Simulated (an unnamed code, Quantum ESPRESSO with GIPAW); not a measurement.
## LiPF6: from the crystal structure to its NMR spectrum

What would the 7Li NMR spectrum of LiPF6 look like, and which site gives which line?

What was measured: 7Li isotropic shift -3 ppm, in “Toward an Understanding of SEI Formation and Lithium Plating on Copper in Anode-Free Batteries” (2021; PMC8392351), quoting earlier work. Shifts are on the scales named with the reference lines below.

Main program and level: Quantum ESPRESSO with GIPAW 8.0dev (patched build); DFT, PBEsol, plane-wave PAW (pslibrary 1.0.0 recipes), scalar-relativistic, GIPAW; a patched development version of the program.

Most raw output is cut from this account.

### 1. Starting point

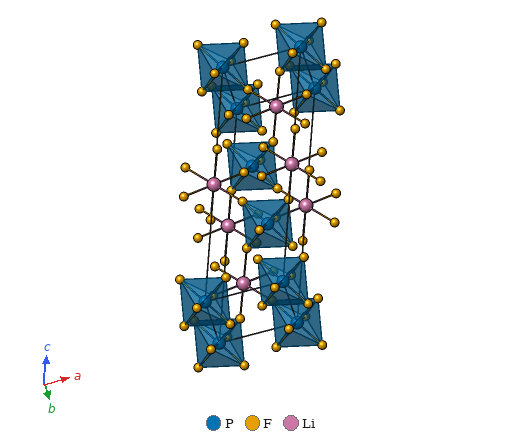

The starting structure, seen from a free direction (phosphorus blue, fluorine orange, lithium pink). This picture shows the conventional cell, with its axes. Some periodic images of atoms are drawn too.

The cell is a computed entry of the Materials Project.

This structure had its atoms relaxed beforehand (DFT, PBEsol, plane-wave PAW (pslibrary 1.0.0 recipes), Quantum ESPRESSO with GIPAW), starting from the database entry, since shieldings follow bond lengths closely.

### 2. The SCF step

First the ground state. The response equations take the occupied wavefunctions as exact, so conv_thr is set much tighter than for an energy. No empty states are asked for: the response is solved without them. The mesh has a spacing of 0.40 Å⁻¹ at most. The PAW files were made with ld1.x from the pslibrary 1.0.0 recipes, with GIPAW reconstruction switched on (the recipe of F slightly mended, as the packaged one fails to give a sound file).

File scf.in:

```
&control
  calculation = 'scf'
  prefix = 'x'
  outdir = './tmp/'
  pseudo_dir = './'
/
&system
  ibrav = 0
  nat = 8
  ntyp = 3
  ecutwfc = 55
  ecutrho = 330
  nbnd = 25
/
&electrons
  conv_thr = 1.0d-10
  mixing_beta = 0.7
  electron_maxstep = 100
/
ATOMIC_SPECIES
  P 30.974 P.pbesol-n-kjpaw_psl.1.0.0-gipaw.UPF
  F 18.998 F.pbesol-n-kjpaw_psl.1.0.0-gipaw.UPF
  Li 6.940 Li.pbesol-sl-kjpaw_psl.1.0.0-gipaw.UPF
CELL_PARAMETERS angstrom
  2.40126302 1.38636985 4.15377473
  -2.40126302 1.38636985 4.15377473
  0.00000000 -2.77273970 4.15377473
ATOMIC_POSITIONS crystal
  P 0.00000000 -0.00000000 0.00000000
  F 0.33212633 0.11092788 0.78233250
  F 0.78233250 0.33212633 0.11092788
  F 0.11092788 0.78233250 0.33212633
  F 0.21766750 0.66787367 0.88907212
  F 0.88907212 0.21766750 0.66787367
  F 0.66787367 0.88907212 0.21766750
  Li 0.50000000 0.50000000 0.50000000
K_POINTS automatic
  4 4 4 0 0 0
```

On the command line:

```console
$ mpirun -np 4 pw.x -nk 4 -in scf.in > scf.out
```

Hardware: 4 MPI ranks of Arm Neoverse V1, shared host.

It converged in 11 cycles to an estimated accuracy of 5e-11 Ry, on 14 irreducible k-points.

### 3. Shieldings

The job finds the current that a weak uniform field induces (applied as a long wave, q_gipaw) and the field that this current makes at each nucleus. On atoms with p or d valence electrons much of the paramagnetic part arises close to the nucleus, where the PAW partial waves rebuild the true states. pawproj makes the reconstruction use the PAW data sets' own projectors.

File nmr.in:

```
&inputgipaw
  job = 'nmr'
  prefix = 'x'
  tmp_dir = './tmp/'
  restart_mode = 'from_scratch'
  verbosity = 'low'
  q_gipaw = 0.01
  spline_ps = .true.
  conv_threshold = 1.0d-11
  use_nmr_macroscopic_shape = .false.
  pawproj(1) = .true.
  pawproj(2) = .true.
  pawproj(3) = .true.
/
```

On the command line:

```console
$ mpirun -np 4 gipaw.x -in nmr.in > nmr.out
```

The f-sum rule is met to 0.016 of 43.3 (0.04 %). Converged shieldings require that this miss be small, but a small miss does not prove them. gipaw.x warns that with these symmetry operations the susceptibility and the shape term are unreliable; the other terms are not touched.

From the symmetric part of each tensor, with principal values σ11 ≤ σ22 ≤ σ33: σ_iso is their mean, the span is σ33 − σ11 and the skew 3(σ_iso − σ22)/span. (gipaw.x prints an anisotropy in another convention.)

| site | atom no. | atoms in cell | σ_iso (ppm) | span (ppm) | skew |
| --- | --- | --- | --- | --- | --- |
| P | 1 | 1 | 387.3 | 0.0 | - |
| F | 2 | 6 | 203.9 | 199.8 | 0.98 |
| Li | 8 | 1 | 82.11 | 0.43 | 1.00 |

The macroscopic shape term is switched off. For a spherical sample the valence susceptibility of this run would add about 7 ppm to every site, a rough estimate, since the susceptibility converges slowly and lacks part of the PAW terms, above all in hexagonal and trigonal cells. Differences within the crystal don't depend on it, but shieldings of different compounds can't be compared to better than a few ppm without it.

An axis of order three or more runs through P and Li, so two principal values coincide and the skew is ±1. In this run the largest span is that of F (site symmetry 1), with principal values 136.7, 138.4 and 336.5 ppm.

How the isotropic values are made up (ppm). The core part is that of the free atom's core; bare is the current of the smooth valence states; the last two are what the PAW spheres add to the diamagnetic and the paramagnetic current:

| site | core | bare | reconstruction, dia | reconstruction, para |
| --- | --- | --- | --- | --- |
| P | 907.9 | -36.6 | -1.9 | -482.0 |
| F | 305.8 | 74.5 | 43.3 | -219.8 |
| Li | 0.0 | 12.6 | 70.7 | -1.2 |

### 4. Electric field gradients

7Li has a quadrupole moment, which couples to the field gradient and broadens the lines. The gradient is a property of the ground-state density and needs no response; it is taken from a second code that counts the whole PAW charge. C_Q = eQV_zz/h, with Q = -0.0401 barn for 7Li.

This step: DFT, PBEsol, plane-wave PAW, default files (PAW set soft_2), scalar-relativistic, field gradients (unnamed code), on the same atoms.

File input.yaml:

```yaml
crystal:
  lattice:
    - [2.4012630203, 1.3863698512, 4.1537747338]
    - [-2.4012630203, 1.3863698512, 4.1537747338]
    - [0.0, -2.7727397023, 4.1537747338]
  atoms:
    - { symbol: P, position: [0.0, 0.0, 0.0] }
    - { symbol: F, position: [0.3321263252, 0.1109278766, 0.7823324969] }
    - { symbol: F, position: [0.7823324969, 0.3321263252, 0.1109278766] }
    - { symbol: F, position: [0.1109278766, 0.7823324969, 0.3321263252] }
    - { symbol: F, position: [0.2176675031, 0.6678736748, 0.8890721234] }
    - { symbol: F, position: [0.8890721234, 0.2176675031, 0.6678736748] }
    - { symbol: F, position: [0.6678736748, 0.8890721234, 0.2176675031] }
    - { symbol: Li, position: [0.5, 0.5, 0.5] }
kpoints:
  mp_grid: { grid: [4, 4, 4] }
scf:
  occupations: { method: fixed }
hamiltonian:
  xc: pbesol
  pseudopotentials: { kind: paw, frozen_core: stored }
output:
  forces: false
  stress: false
  efg: { quadrupole_moments_barn: { Li: -0.0401 } }
```

On the command line:

```console
$ dft run input.yaml --threads 4 --pin off --max-ram 8192MiB --backend cpu --events-out ev --progress --plain --runs-dir out
```

Elapsed: 0.69 s, on 4 threads; peak memory 0.35 GiB; 2.1 s of CPU time.

### 5. Sites, surroundings and shifts

A shielding is counted from the bare nucleus and a shift from a reference compound, with the opposite sign. Here the reference is a mean over several measured solids, with the slope held at one.

Reference lines, from the same functional and files: 7Li: δ = (87.59 − σ), zero at aqueous Li+, fitted to 7 measured values, from Li2CO3, Li2O, Li2S, Li2Si2O5, LiBr, LiCl and LiF, with a scatter of 0.95 ppm r.m.s. (this compound left out), with σ taken with the shape term of a sphere (7.4 ppm here). Kinds of site that fitted badly were split off after the misses were seen, so the scatter is that of the points kept.

Covalently bonded atoms count as neighbours within 1.18 times the sum of their radii. Otherwise a cation's neighbours lie within 1.2 times its shortest bond (1.3 for large cations, each anion's radius taken off where they differ), and an anion's are the cations that count it.

| site | atom no. | atoms in cell | surroundings | bonds (Å) | δ_iso (ppm) | C_Q (MHz) | η_Q |
| --- | --- | --- | --- | --- | --- | --- | --- |
| P | 1 | 1 | PF6 | 1.625 | - | - | - |
| F | 2 | 6 | bound to PLi | 1.63 to 2.00 | - | - | - |
| Li | 8 | 1 | LiF6 | 2.000 | -1.93 | 0.012 | 0.00 |

Simulated spectrum, 7Li fast MAS, 11.7 T (193.6 MHz), central transition to second order, lines broadened by 0.5 ppm; rigid lattice, with dipolar and J couplings and satellite transitions left out: a single narrow line at -1.93 ppm.

### 6. Result

Each row names what was changed: the structure as given shows what the relaxation did; another mesh tests the sampling of the zone; another cutoff tests the basis.

Changes of σ_iso (ppm) against the run above (PBEsol, cutoffs 55 and 330 Ry, mesh 4×4×4). A run is marked as doubtful where the f-sum miss passes 0.015 electrons, or that much for each three atoms in larger cells (with Tl, Pb, Hg, Bi or Sn a third of that, or a mesh spacing over 0.26 Å⁻¹), or where the susceptibility is unphysically large.

| run | f-sum miss | P | F | Li |
| --- | --- | --- | --- | --- |
| structure as given | 0.016 | +5.4 | +6.3 | +0.05 |
| mesh 5×5×5 | 0.016 | -0.0 | +0.0 | +0.00 |
| cutoffs 40 and 330 Ry (marked) | 0.086 | +0.1 | +0.7 | +0.08 |
| mesh 2×2×2 (marked) | 0.096 | -1.0 | -10.6 | -0.10 |

The largest move is -10.6 ppm, on F, from mesh 2×2×2.

### 7. What goes wrong with a poor setting

For contrast, the same job on a spoilt input.

nmr.in, as its differences from that of step 3:

```diff
@@ -6,3 +6,3 @@
   verbosity = 'low'
-  q_gipaw = 0.01
+  q_gipaw = 1.0d-05
   spline_ps = .true.
```

On the command line:

```console
$ mpirun -np 4 gipaw.x -in nmr.in > nmr.out
```

The run ends without an error, but the fault (a field wave vector far too short) moves σ_iso of F by +8.2 ppm (both without the shape term); the f-sum rule is missed by 0.016 electrons. Its numbers are not to be used. The result is a difference divided by q, so numerical noise grows.

### 8. Comparison with the measured values

| quantity | site | measured | calculated | difference |
| --- | --- | --- | --- | --- |
| 7Li isotropic shift (ppm) | Li | -3 | -1.93 | +1.07 |

### 9. What came out

```
7Li shift                        : -1.93 ppm
7Li size of C_Q                  : 0.012 MHz
31P shielding without shape term : 387.3 ppm
19F shielding without shape term : 203.9 ppm
```

7Li has one site (LiF6), with isotropic shift -1.93 ppm and C_Q 0.01 MHz. Verdict on the shifts: 7Li good, missed by 1.1 ppm at most, 1.1 times the scatter of its line. Going to mesh 5×5×5 changes no isotropic shielding by more than 0.022 ppm, so the main run is converged in that respect. A higher cutoff was not carried through on these files. This build of gipaw.x prints that it is not audited and that its numbers are no references by themselves. It also reports spline_ps as false although the input sets it; why was not traced. The field gradients use PAW files made for PBE. The sphere term behind these shifts is unreliable in hexagonal and trigonal cells, by up to a few ppm.

[Logs are printed without paths, hosts, clocks, repeated set-up lines and the standing remarks that a program may print on its own settings, such as how far it seeks lower states.]

[Hosts, paths, dates, database ids (printed as entryN), source tags and the programs' standing remarks are cut or masked in the printed files.]

[Where no reference line passes its bar on scatter, no shift is given, so a measured shift of this compound may stand uncompared.]
